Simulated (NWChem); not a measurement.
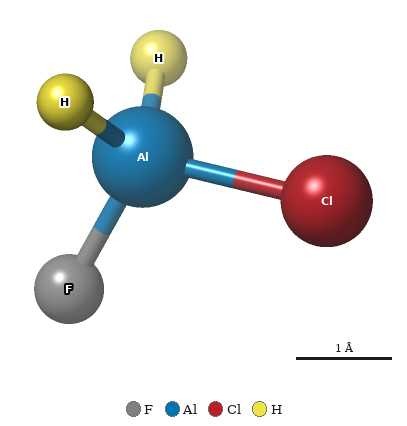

**Figure 1.** The input geometry (ball-and-stick view, seen at a tilt). Sticks mark near contacts. Bond lengths as drawn: Al–Cl 2.11 Å, Al–F 1.69 Å and Al–H 1.58 Å.

# Excited-state calculation, with input and output: AlH₂ClF (charge −1) (part 1 of 3)

The run: excited-state calculation of AlH₂ClF, charge −1, SMILES [F][AlH2-][Cl]. Method and program: TDA (BP86)/pc-0, RKS, dispersion D2, SMD solvent toluene (NWChem 7.3.0).

The geometry comes from this level: GFN2-xTB.

Log:
```
Northwest Computational Chemistry Package (NWChem) 7.3.0
             --------------------------------------------------------

           Job information
           ---------------

    nwchem branch   = 7.3.0
    use scalapack   = T
    input           = alclfh2.nw
    prefix          = alclfh2.
    data base       = ./alclfh2.db
    status          = startup
    nproc           =        1

           Memory information
           ------------------

    heap     =     72089596 doubles =      550.0 Mbytes
    stack    =     72089601 doubles =      550.0 Mbytes
    global   =    144179200 doubles =     1100.0 Mbytes (distinct from heap & stack)
    total    =    288358397 doubles =     2200.0 Mbytes
    verify   = yes
    hardfail = no

           Directory information
           ---------------------

  0 permanent = .
  0 scratch   = .

                                NWChem Input Module
                                -------------------

 Scaling coordinates for geometry "geometry" by  1.889725989
 (inverse scale =  0.529177249)

 CS  symmetry detected

                             Geometry "geometry" -> ""
                             -------------------------

 Output coordinates in angstroms (scale by  1.889725989 to convert to a.u.)

  No.       Tag          Charge          X              Y              Z
 ---- ---------------- ---------- -------------- -------------- --------------
    1 F                    9.0000     0.67984091    -1.70169672     0.00000000
    2 Al                  13.0000    -0.56220501    -0.55053730     0.00000000
    3 Cl                  17.0000     0.23682212     1.40479680     0.00000000
    4 H                    1.0000    -1.41793953    -0.70464507    -1.32504268
    5 H                    1.0000    -1.41793953    -0.70464507     1.32504268

      Atomic Mass
      -----------

      F                 18.998400
      Al                26.981540
      Cl                34.968850
      H                  1.007825

 Effective nuclear repulsion energy (a.u.)     136.1868488430

            Nuclear Dipole moment (a.u.)
            ----------------------------
        X                 Y               Z
 ---------------- ---------------- ----------------
    -0.0000000000     0.0000000000     0.0000000000

      Symmetry information
      --------------------

 Group name             Cs
 Group number              2
 Group order               2
 No. of unique centers     4

      Symmetry unique atoms

     1    2    3    4

            XYZ format geometry
            -------------------
     5
 geometry
 F                     0.67984091    -1.70169672     0.00000000
 Al                   -0.56220501    -0.55053730     0.00000000
 Cl                    0.23682212     1.40479680     0.00000000
 H                    -1.41793953    -0.70464507    -1.32504268
 H                    -1.41793953    -0.70464507     1.32504268

 ==============================================================================
                                internuclear distances
 ------------------------------------------------------------------------------
       center one      |      center two      | atomic units |  angstroms
 ------------------------------------------------------------------------------
    2 Al               |   1 F                |     3.20020  |     1.69347
    3 Cl               |   2 Al               |     3.99165  |     2.11229
    4 H                |   2 Al               |     2.99494  |     1.58486
    5 H                |   2 Al               |     2.99494  |     1.58486
 ------------------------------------------------------------------------------
                         number of included internuclear distances:          4
 ==============================================================================

 ==============================================================================
                                 internuclear angles
 ------------------------------------------------------------------------------
        center 1       |       center 2       |       center 3       |  degrees
 ------------------------------------------------------------------------------
    1 F                |   2 Al               |   3 Cl               |   110.60
    1 F                |   2 Al               |   4 H                |   109.26
    1 F                |   2 Al               |   5 H                |   109.26
    3 Cl               |   2 Al               |   4 H                |   107.11
    3 Cl               |   2 Al               |   5 H                |   107.11
    4 H                |   2 Al               |   5 H                |   113.45
 ------------------------------------------------------------------------------
                            number of included internuclear angles:          6
 ==============================================================================

 Summary of "ao basis" -> "" (spherical)
 ------------------------------------------------------------------------------
       Tag                 Description            Shells   Functions and Types
 ---------------- ------------------------------  ------  ---------------------
 *                            pc-0                    on all atoms

  perdew86 is a nonlocal functional; adding perdew81 local functional.

                                 NWChem DFT Module
                                 -----------------

 **** WARNING Zero Coefficient **** on atom "               F"
 angular momentum value: 0  standard basis set name: "pc-0"
 input line that generated warning:
   107:       0.103510E+04           0.193510E-01           0.000000E+00

 **** WARNING Zero Coefficient **** on atom "               F"
 angular momentum value: 0  standard basis set name: "pc-0"
 input line that generated warning:
   110:       0.939210E+01           0.000000E+00           0.516810E+00

 **** WARNING Zero Coefficient **** on atom "              Al"
 angular momentum value: 0  standard basis set name: "pc-0"
 input line that generated warning:
   173:       0.658710E+04           0.495700E-02           0.000000E+00           0.000000E+00

 **** WARNING Zero Coefficient **** on atom "              Al"
 angular momentum value: 0  standard basis set name: "pc-0"
 input line that generated warning:
   173:       0.658710E+04           0.495700E-02           0.000000E+00           0.000000E+00

 **** WARNING Zero Coefficient **** on atom "              Al"
 angular momentum value: 0  standard basis set name: "pc-0"
 input line that generated warning:
   174:       0.990920E+03           0.372230E-01          -0.295250E-03           0.000000E+00

 **** WARNING Zero Coefficient **** on atom "              Al"
 angular momentum value: 0  standard basis set name: "pc-0"
 input line that generated warning:
   178:       0.362070E+01           0.000000E+00           0.151880E+00           0.856790E-01

 **** WARNING Zero Coefficient **** on atom "              Al"
 angular momentum value: 0  standard basis set name: "pc-0"
 input line that generated warning:
   179:       0.122880E+01           0.000000E+00           0.000000E+00           0.180250E+00

 **** WARNING Zero Coefficient **** on atom "              Al"
 angular momentum value: 0  standard basis set name: "pc-0"
 input line that generated warning:
   179:       0.122880E+01           0.000000E+00           0.000000E+00           0.180250E+00

 **** WARNING Zero Coefficient **** on atom "              Al"
 angular momentum value: 1  standard basis set name: "pc-0"
 input line that generated warning:
   183:       0.723650E+02           0.329530E-01           0.000000E+00

 **** WARNING Zero Coefficient **** on atom "              Al"
 angular momentum value: 1  standard basis set name: "pc-0"
 input line that generated warning:
   187:       0.276890E+00           0.000000E+00           0.378310E+00

 **** WARNING Zero Coefficient **** on atom "              Cl"
 angular momentum value: 0  standard basis set name: "pc-0"
 input line that generated warning:
   253:       0.117590E+05           0.472480E-02           0.000000E+00           0.000000E+00

 **** WARNING Zero Coefficient **** on atom "              Cl"
 angular momentum value: 0  standard basis set name: "pc-0"
 input line that generated warning:
   253:       0.117590E+05           0.472480E-02           0.000000E+00           0.000000E+00

 **** WARNING Zero Coefficient **** on atom "              Cl"
 angular momentum value: 0  standard basis set name: "pc-0"
 input line that generated warning:
   254:       0.176860E+04           0.365460E-01           0.290530E-02           0.000000E+00

 **** WARNING Zero Coefficient **** on atom "              Cl"
 angular momentum value: 0  standard basis set name: "pc-0"
 input line that generated warning:
   258:       0.699560E+01           0.000000E+00          -0.179370E+00           0.155160E+00

 **** WARNING Zero Coefficient **** on atom "              Cl"
 angular momentum value: 0  standard basis set name: "pc-0"
 input line that generated warning:
   259:       0.264550E+01           0.000000E+00           0.000000E+00           0.250280E+00

 **** WARNING Zero Coefficient **** on atom "              Cl"
 angular momentum value: 0  standard basis set name: "pc-0"
 input line that generated warning:
   259:       0.264550E+01           0.000000E+00           0.000000E+00           0.250280E+00

 **** WARNING Zero Coefficient **** on atom "              Cl"
 angular momentum value: 1  standard basis set name: "pc-0"
 input line that generated warning:
   263:       0.150660E+03           0.282990E-01           0.000000E+00

 **** WARNING Zero Coefficient **** on atom "              Cl"
 angular momentum value: 1  standard basis set name: "pc-0"
 input line that generated warning:
   267:       0.759890E+00           0.000000E+00           0.511920E+00

                      Basis "ao basis" -> "ao basis" (spherical)
                      -----
  [basis functions not shown]

 Summary of "ao basis" -> "ao basis" (spherical)
 ------------------------------------------------------------------------------
       Tag                 Description            Shells   Functions and Types
 ---------------- ------------------------------  ------  ---------------------
 F                            pc-0                   5        9   3s2p
 Al                           pc-0                   7       13   4s3p
 Cl                           pc-0                   7       13   4s3p
 H                            pc-0                   2        2   2s

 in cosmo_initialize ...
 calling solv_data for solv:toluene

 solvent parameters
 solvname_short: toluene
 solvname_long:  toluene
 dielec:        2.3741
 dielecinf:     2.2383
 nonaqueous SMD model solvent descriptors
 dielec:        2.3741
 sola:          0.0000
 solb:          0.1400
 solc:          0.8570
 solg:         40.2000
 solh:          0.0000
 soln:          1.4961

          ---------------
          -cosmo- solvent
          ---------------
 Cosmo: York-Karplus, doi: 10.1021/jp992097l
 dielectric constant -eps-     =   2.37
 screen = (eps-1)/(eps    )    =   0.57879
 surface charge correction     = lagrangian

   van der Waals surface
 --------------------------

 ---------- ATOMIC COORDINATES (A.U.) ------------ VDWR(ANG.) --
     1    1.28471304   -3.21574051    0.00000000     1.730
     2   -1.06241343   -1.04036465    0.00000000     1.840
     3    0.44752892    2.65468101    0.00000000     2.380
     4   -2.67951718   -1.33158611   -2.50396758     1.200
     5   -2.67951718   -1.33158611    2.50396758     1.200
 number of segments per atom =        128
 number of   points per atom =        128
 atom (   nspa,  nppa )
 ----------------------
    1 (     90,     0 )       0
    2 (     40,     0 )       0
    3 (    104,     0 )       0
    4 (     79,     0 )       0
    5 (     79,     0 )       0
 number of -cosmo- surface points =      392
 molecular surface =    112.793 angstrom**2
 molecular volume  =     91.030 angstrom**3
 -lineq- algorithm             =   0
 -bem- low  level              =   3
 -bem- from -octahedral-
 gaussian surface charge width =   4.50000
 degree of switching           =   1.00000
 switching function tolerance  =   0.00010
 atomic radii =
 --------------
    1  9.000  1.730
    2 13.000  1.840
    3 17.000  2.380
    4  1.000  1.200
    5  1.000  1.200
 ...... end of -cosmo- initialization ......

 nat:                     5
 ixmem:                  1509
 calling mnsol_interface()
 G(SMD-CDS) energy (kcal/mol)  =    -0.244
 SMD-CDS SASA (angstrom**2)    =   116.631

  Caching 1-el integrals
   Time after variat. SCF:      0.1

     ---------------------------------------------
      Total Density - Mulliken Population Analysis
     ---------------------------------------------

    Atom       Charge   Shell Charges
 -----------   ------   -------------------------------------------------------
    1 F    9     9.65   0.43  1.57  1.87  2.45  3.34
    2 Al  13    11.81   2.03  0.22  1.74  0.88  5.85  0.55  0.54
    3 Cl  17    17.49   2.41 -0.38  1.97  1.83  5.89  1.87  3.91
    4 H    1     1.52   0.56  0.96
    5 H    1     1.52   0.56  0.96
   Time prior to 1st pass:      0.1

           Memory utilization after 1st SCF pass:
           Heap Space remaining (MW):       37.03            37031356
          Stack Space remaining (MW):       72.09            72089212

   convergence    iter        energy       DeltaE   RMS-Dens  Diis-err    time
 ---------------- ----- ----------------- --------- --------- ---------  ------
     COSMO gas phase
 d= 0,ls=0.0,diis     1   -803.1946139279 -9.39D+02  3.94D-02  1.91D+00     0.4

 !! scf_movecs_sym_adapt:    2 vectors were symmetry contaminated

  Symmetry fudging
 d= 0,ls=0.0,diis     2   -803.2273897662 -3.28D-02  2.78D-02  4.71D-01     0.6
 d= 0,ls=0.0,diis     3   -803.2531179351 -2.57D-02  1.19D-02  3.57D-01     0.9
 d= 0,ls=0.0,diis     4   -803.2848312883 -3.17D-02  2.94D-03  9.21D-03     1.1
 d= 0,ls=0.0,diis     5   -803.2857080995 -8.77D-04  7.20D-04  5.60D-04     1.4
  Resetting Diis
 d= 0,ls=0.0,diis     6   -803.2857778369 -6.97D-05  1.28D-04  1.41D-05     1.6
 d= 0,ls=0.0,diis     7   -803.2857799259 -2.09D-06  5.74D-05  6.14D-07     1.9
 d= 0,ls=0.0,diis     8   -803.2857798186  1.07D-07  2.98D-05  2.10D-06     2.1
 d= 0,ls=0.0,diis     9   -803.2857800123 -1.94D-07  4.25D-06  8.48D-09     2.4

           Memory utilization after 1st SCF pass:
           Heap Space remaining (MW):       37.03            37029756
          Stack Space remaining (MW):       72.09            72089212
```

Cost: the NWChem run behind this (5 atoms in its input) took 18 s (wall time) on one thread of Intel Xeon Platinum 8581C (Emerald Rapids). The command was `nwchem alclfh2.nw > alclfh2.out`. The host was shared with other jobs, which can slow a run.
